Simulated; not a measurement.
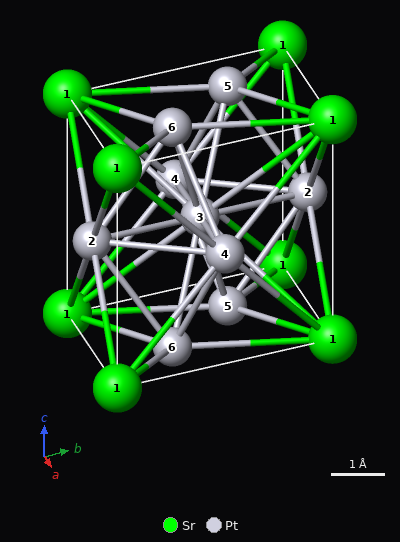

**Figure 1.** The input geometry (ball-and-stick view of the cell of the calculation, seen slightly off an axis; atoms are numbered from 1 in the order of the input). An atom can appear more than once, as a periodic image.

# SrPt$_{5}$: single-point calculation

The run: single-point calculation of SrPt$_{5}$ (6 atoms in the cell). Method and program: DFT r2SCAN, scalar-relativistic, plane waves, PAW, no spin polarisation.

The structure derives from an entry of the Crystallography Open Database. It belongs to a series of runs on one base structure; here: the database's cell and atoms. Figures and captions count atoms from 1; the log counts them from 0 in places.

## Input file
```yaml
crystal:
  lattice:
    - [5.3970003879, 0.0, 0.0]
    - [-2.6985001939, 4.6739394401, 0.0]
    - [0.0, 0.0, 4.364]
  atoms:
    - { symbol: Sr, position: [0.0, 0.0, 0.0] }
    - { symbol: Pt, position: [0.5, 0.0, 0.5] }
    - { symbol: Pt, position: [0.5, 0.5, 0.5] }
    - { symbol: Pt, position: [0.0, 0.5, 0.5] }
    - { symbol: Pt, position: [0.3333333333, 0.6666666667, 0.0] }
    - { symbol: Pt, position: [0.6666666667, 0.3333333333, 0.0] }
basis:
  ecutwfc: 500
kpoints:
  mp_grid: { grid: [12, 12, 8] }
hamiltonian:
  xc: r2scan
scf:
  occupations: { method: gaussian, width: 0.1 }
output:
  forces: true
  stress: true
  eigenvalues: true
  populations: true
```

Launch command:
```bash
dft run input.yaml --threads 1 --pin off --max-ram 2560MiB --backend cpu --events-out ev --progress --plain --runs-dir out
```

## The program's output
```
Engine: dft, aarch64-unknown-linux-gnu
Pseudopotentials: kind: paw
Pseudopotential: Sr, paw, valence charge 10, recommended cutoff 500 eV (meta_gga), Sr.paw
Pseudopotential: Pt, paw, valence charge 18, recommended cutoff 500 eV (meta_gga), Pt.paw
Functional definition: r2SCAN
  parameter k0 = 0.174
  parameter k1 = 0.065
  parameter a1 = 4.9479
  exchange = r2scan_x(k0 = k0, k1 = k1, a1 = a1)
  correlation = r2scan_c
Crystal: 6 atoms, lattice volume = 110.083 Å³
Basis set: ecut = 500 eV, 2799 PW (Γ), exchange–correlation on 160×160×128 points (64 copies of the dense FFT grid, shifted against one another)
Bands: 60, of which v1, the nominal top of the filled ones, is band 50 counted from 1 (49 counted from 0)
Symmetry: 24 space group operations
Space group: P6/mmm (ITA 191), of the structure as read, at distance tolerance 4.8e-5 Å
k-points: 95 of 1152
Non-local potential: Sr, projectors of the file, l = 0: 3, l = 1: 2, l = 2: 2
Non-local potential: Pt, projectors of the file, l = 0: 3, l = 1: 2, l = 2: 2, l = 3: 1
PAW form: soft (Blöchl's): semilocal exchange-correlation on the pseudo side does not see the compensation charge
PAW frozen core: Sr, regenerated for the run's functional (the file was generated under x = pbe(κ = 0.804, μ = 0.2195149727645171), c = pbe(β = 0.06672455060314922))
PAW frozen core: Pt, regenerated for the run's functional (the file was generated under x = pbe(κ = 0.804, μ = 0.2195149727645171), c = pbe(β = 0.06672455060314922))
PAW one-centre angular grid: Sr, 302 points (default); XC on 160 Gauss nodes
PAW one-centre angular grid: Pt, 590 points (default); XC on 160 Gauss nodes
Initial density: superposition of atomic densities (neutral atoms: chi_scale 0, normalization atom), corrected by the library's trained network
Initial wavefunctions: pseudopotential atomic-orbital guess
Functional: x = r2scan, c = r2scan; τ floored in thin density (d = 2e-4 eV/Å³)
SCF iter   1: F=—  HF=-66242.581042 eV  |F-HF|=—  |Δ(HF+E_count)|=         —  Δρ=1.52e-2  dr2=3.27e-1  dr2_τ=1.07e-1  ethr=1.77e-3  ⟨swp⟩=6.9  Hψ=22549  notcnv=0  defer=89
preconditioner: auto → LDOS  [metal: Δε(μ)=0.005 eV  Ē_g=9.174 eV  σ=0.100 eV  W_gap=0.03  n_scr=26 (ndim 8)  ℏωp=27.0 eV  f_vac=0.014  D(μ)=4.12/eV (n_scr^D=26)  β→1.0]
SCF iter   2: F=—  HF=-66242.712054 eV  |F-HF|=—  |Δ(HF+E_count)|=   1.31e-1  Δρ=1.54e-2  dr2=3.12e-1  dr2_τ=4.83e-2  ethr=3.27e-4  ⟨swp⟩=2.6  Hψ=10814  notcnv=0  defer=371
SCF iter   3: F=—  HF=-66242.632862 eV  |F-HF|=—  |Δ(HF+E_count)|=   7.92e-2  Δρ=1.43e-3  dr2=2.22e-3  dr2_τ=2.08e-4  ethr=3.12e-4  ⟨swp⟩=2.1  Hψ=8276  notcnv=0  defer=371
SCF iter   4: F=—  HF=-66242.633478 eV  |F-HF|=—  |Δ(HF+E_count)|=   6.16e-4  Δρ=3.89e-4  dr2=2.39e-4  dr2_τ=4.69e-5  ethr=2.22e-6  ⟨swp⟩=2.0  Hψ=8210  notcnv=0  defer=371
SCF iter   5: F=—  HF=-66242.633468 eV  |F-HF|=—  |Δ(HF+E_count)|=   9.83e-6  Δρ=1.38e-4  dr2=2.83e-5  dr2_τ=2.20e-6  ethr=2.39e-7  ⟨swp⟩=2.2  Hψ=8327  notcnv=0  defer=371
SCF iter   6: F=—  HF=-66242.633463 eV  |F-HF|=—  |Δ(HF+E_count)|=   4.87e-6  Δρ=2.77e-5  dr2=1.49e-6  dr2_τ=2.78e-7  ethr=2.83e-8  ⟨swp⟩=2.0  Hψ=7482  notcnv=0  defer=371
SCF iter   7: F=—  HF=-66242.633463 eV  |F-HF|=—  |Δ(HF+E_count)|=   1.09e-7  Δρ=9.49e-6  dr2=1.09e-7  dr2_τ=1.32e-8  ethr=1.49e-9  ⟨swp⟩=2.0  Hψ=8051  notcnv=0  defer=371
SCF iter   8: F=-66242.633463 eV  HF=-66242.633463 eV  |F-HF|=9.46e-10  |Δ(HF+E_count)|=   8.47e-9  Δρ=1.52e-6  dr2=1.31e-9  dr2_τ=4.20e-10  ethr=1.00e-10  ⟨swp⟩=11.0  Hψ=24350  notcnv=0
SCF 1 converged in 8 iterations: F = -66242.633463 eV  dr2 = 1.31e-9
  greatest PAW one-centre occupation: 1.000 electrons in one spin orbital (limit 2), on the Pt atom at site 2 (counted from 0), in its partial waves of l = 0
SCF converged after 8 iterations
Free energy (F): -66242.633463 eV
Harris-Foulkes:  -66242.633463 eV  (|F-HF|=9.46e-10)
Internal energy: -66242.611475 eV  (E = F + TS)
E sigma→0 (E₀):  -66242.622469 eV
Entropy (-TS):   -0.021988 eV (-3.665 meV/atom)
Fermi energy:    17.973137 eV
--- Per-component energies (eV) ---
  E_band       = -1172.175050
  E_kinetic    = 3443.296653
  E_local      = -10881.815532  (includes V_loc(G=0)·N_el)
  E_nonlocal   = 1209.749328
  E_hartree    = 4172.087934
  E_xc         = -1418.358965
  E_vxc        = -1872.568875  (∫ρ·V_xc dr)
  E_paw        = -50116.158522  (= ΣΔE_a)
  E_vpaw       = -1533.527921  (= ΣTr[D̂ρ^β])
  E_aug_tail   = 0.000733  (compensation charges beyond the density's cutoff)
  E_vtau       = 118.515368  (kinetic-family band-sum trace: ∫τ·v_τ [+ j·A + Jᵃ·Aᵃ] dr)
  E_ewald      = -12650.109595
  E_core_change = -1.303509  (= ΣΔE_core)
  E_smearing   = -0.021988  (= −TS)
  E_closure    = 0.000000  (closes the sum)
  Σ components = -66242.633463   (vs F -66242.633463, Δ=0.00e0)
--- Forces (eV/Å), atoms counted from 1 ---
  atom   1  Sr    -0.00000000     0.00000000     0.00000000
  atom   2  Pt     0.00000000     0.00000000     0.00000000
  atom   3  Pt     0.00000000    -0.00000000     0.00000000
  atom   4  Pt     0.00000000    -0.00000000     0.00000000
  atom   5  Pt    -0.00000000     0.00000000     0.00000000
  atom   6  Pt     0.00000000    -0.00000000     0.00000000
  max |Σ_I F_I| component: 2.31e-18 eV/Å
--- Stress (GPa, compression-positive) ---
        3.433177      -0.000000       0.000000
       -0.000000       3.433177       0.000000
        0.000000       0.000000       2.442536
  P = ⅓ Tr σ = 3.1030 GPa (31.030 kbar)
--- Band table (eV; the first three rows and the last of 95) ---
  k-point 0: bands = ["-82.4637", "-82.4339", "-82.4339", "-82.0107", "-82.0090", "-36.5215", "-36.3193", "-36.1756", "-36.1756", "-36.0550", "-36.0550", "-35.9044", "-35.8560", "-35.8560", "-35.7429", "-35.6943", "-35.5572", "-35.5572", "-35.4933", "-35.4933", "-17.5585", "0.9353", "0.9353", "0.9658", "8.4896", "11.1940", "12.5163", "12.5163", "12.5523", "12.5639", "12.5639", "13.1659", "13.2086", "13.2086", "13.8160", "14.4725", "14.4725", "15.3849", "15.3849", "15.6594", "15.6895", "15.6895", "16.3670", "16.4324", "16.4324", "16.9941", "16.9941", "18.7768", "18.7768", "18.7868", "18.8785", "19.5908", "21.1456", "21.1456", "21.1773", "21.1773", "22.3258", "24.7695", "24.7695", "26.4038"]
  k-point 1: bands = ["-82.4635", "-82.4339", "-82.4339", "-82.0109", "-82.0090", "-36.5350", "-36.2985", "-36.1737", "-36.1737", "-36.0635", "-36.0635", "-35.8900", "-35.8559", "-35.8559", "-35.7429", "-35.7164", "-35.5484", "-35.5484", "-35.4955", "-35.4955", "-17.5578", "0.9353", "0.9353", "0.9479", "8.6633", "11.2949", "11.9652", "12.4513", "12.4513", "12.6358", "12.6358", "13.1247", "13.1247", "13.2128", "14.5892", "14.7274", "14.7274", "15.0440", "15.0440", "15.4987", "16.1215", "16.1215", "16.3540", "16.4427", "16.4427", "17.0657", "17.0657", "18.2926", "18.2926", "18.6124", "18.7870", "18.8863", "21.0518", "21.0518", "21.1583", "21.1583", "22.7318", "25.0849", "25.0849", "26.2174"]
  k-point 2: bands = ["-82.4630", "-82.4339", "-82.4339", "-82.0114", "-82.0090", "-36.5654", "-36.2406", "-36.1690", "-36.1690", "-36.0827", "-36.0827", "-35.8575", "-35.8558", "-35.8558", "-35.7777", "-35.7429", "-35.5281", "-35.5281", "-35.5008", "-35.5008", "-17.5563", "0.9053", "0.9353", "0.9353", "9.1410", "11.2389", "11.5853", "12.1342", "12.1342", "12.9652", "12.9652", "13.1888", "13.1888", "13.3211", "14.7407", "14.7407", "15.0247", "15.0247", "15.0879", "15.8251", "16.3227", "16.4641", "16.4641", "16.6795", "16.6795", "16.8557", "17.2938", "17.2938", "17.4138", "17.4138", "18.7874", "18.9004", "20.6636", "20.6636", "20.9491", "20.9491", "23.4203", "25.8056", "25.8056", "25.9076"]
  k-point 94: bands = ["-82.4481", "-82.4481", "-82.4339", "-82.0106", "-82.0106", "-36.3836", "-36.3836", "-36.1083", "-36.1075", "-36.1075", "-36.1030", "-35.9168", "-35.8566", "-35.8566", "-35.8100", "-35.8100", "-35.5061", "-35.5061", "-35.5059", "-35.5037", "-17.5525", "0.8632", "0.9313", "0.9313", "11.7204", "11.7204", "11.9429", "11.9429", "12.3905", "13.0513", "13.0615", "13.3542", "13.3542", "13.8420", "13.8420", "14.4082", "14.4082", "14.9560", "14.9560", "15.2578", "15.6165", "15.6196", "15.8951", "15.8951", "16.2631", "16.7325", "16.8109", "16.8109", "16.9773", "17.7976", "17.7976", "18.9474", "18.9474", "19.9115", "20.8252", "24.1377", "24.1377", "24.2156", "24.2156", "25.3496"]
--- Löwdin populations: 6 sites ---
  site symbol       q [e]
     0     Sr      8.5143
     1     Pt     18.0833
     2     Pt     18.0833
     3     Pt     18.0833
     4     Pt     18.1624
     5     Pt     18.1624
  spilling = 0.009111 (of n_electrons = 100.000000)
```

## File populations.tsv
```
# site	symbol	l	j	q
# orbitals = lowdin
# n_electrons = 100.000000
# spilling = 0.009111
0	Sr	0_4S	-	1.981219
0	Sr	0_5S	-	0.539318
0	Sr	1_4P	-	5.993744
1	Pt	0_5S	-	1.984233
1	Pt	0_6S	-	1.110014
1	Pt	1_5P	-	5.996940
1	Pt	2_5D	-	8.992065
2	Pt	0_5S	-	1.984233
2	Pt	0_6S	-	1.110014
2	Pt	1_5P	-	5.996940
2	Pt	2_5D	-	8.992065
3	Pt	0_5S	-	1.984233
3	Pt	0_6S	-	1.110014
3	Pt	1_5P	-	5.996940
3	Pt	2_5D	-	8.992065
4	Pt	0_5S	-	1.983521
4	Pt	0_6S	-	1.071690
4	Pt	1_5P	-	5.996421
4	Pt	2_5D	-	9.110792
5	Pt	0_5S	-	1.983521
5	Pt	0_6S	-	1.071690
5	Pt	1_5P	-	5.996421
5	Pt	2_5D	-	9.110792
```

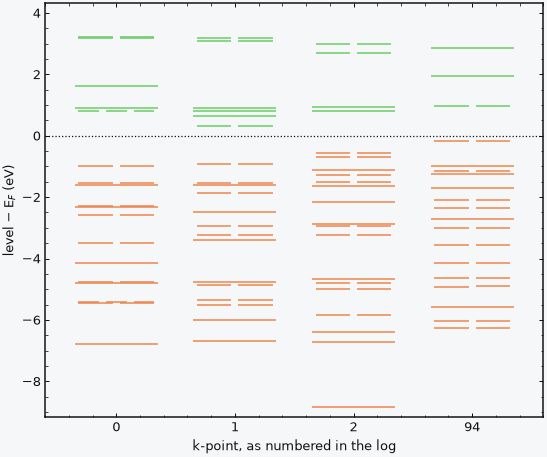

**Figure 2.** Kohn–Sham levels near the Fermi level (dotted) at the few k-points that the log prints; levels within 0.02 eV of each other stand side by side. The system is metallic on the full mesh.

## Key numbers

| quantity | value |
| --- | --- |
| outcome | converged |
| space group (tolerance 0.01 Å) | P6/mmm (191) |
| electrons treated | 100 |
| free energy | −66242.6335 eV |
| Fermi energy | 17.973 eV |
| gap on the k-point mesh | none (metallic) |
| pressure | 3.10 GPa |
| largest force (length of the vector) | under 0.001 eV/Å |
| hardware | 1 thread of Arm Neoverse V1, 24 GiB of memory available, shared host |
| wall time | 98 s |
| peak memory | 0.84 GiB |

## Remarks

Spin–orbit coupling is left out, which matters for Pt.
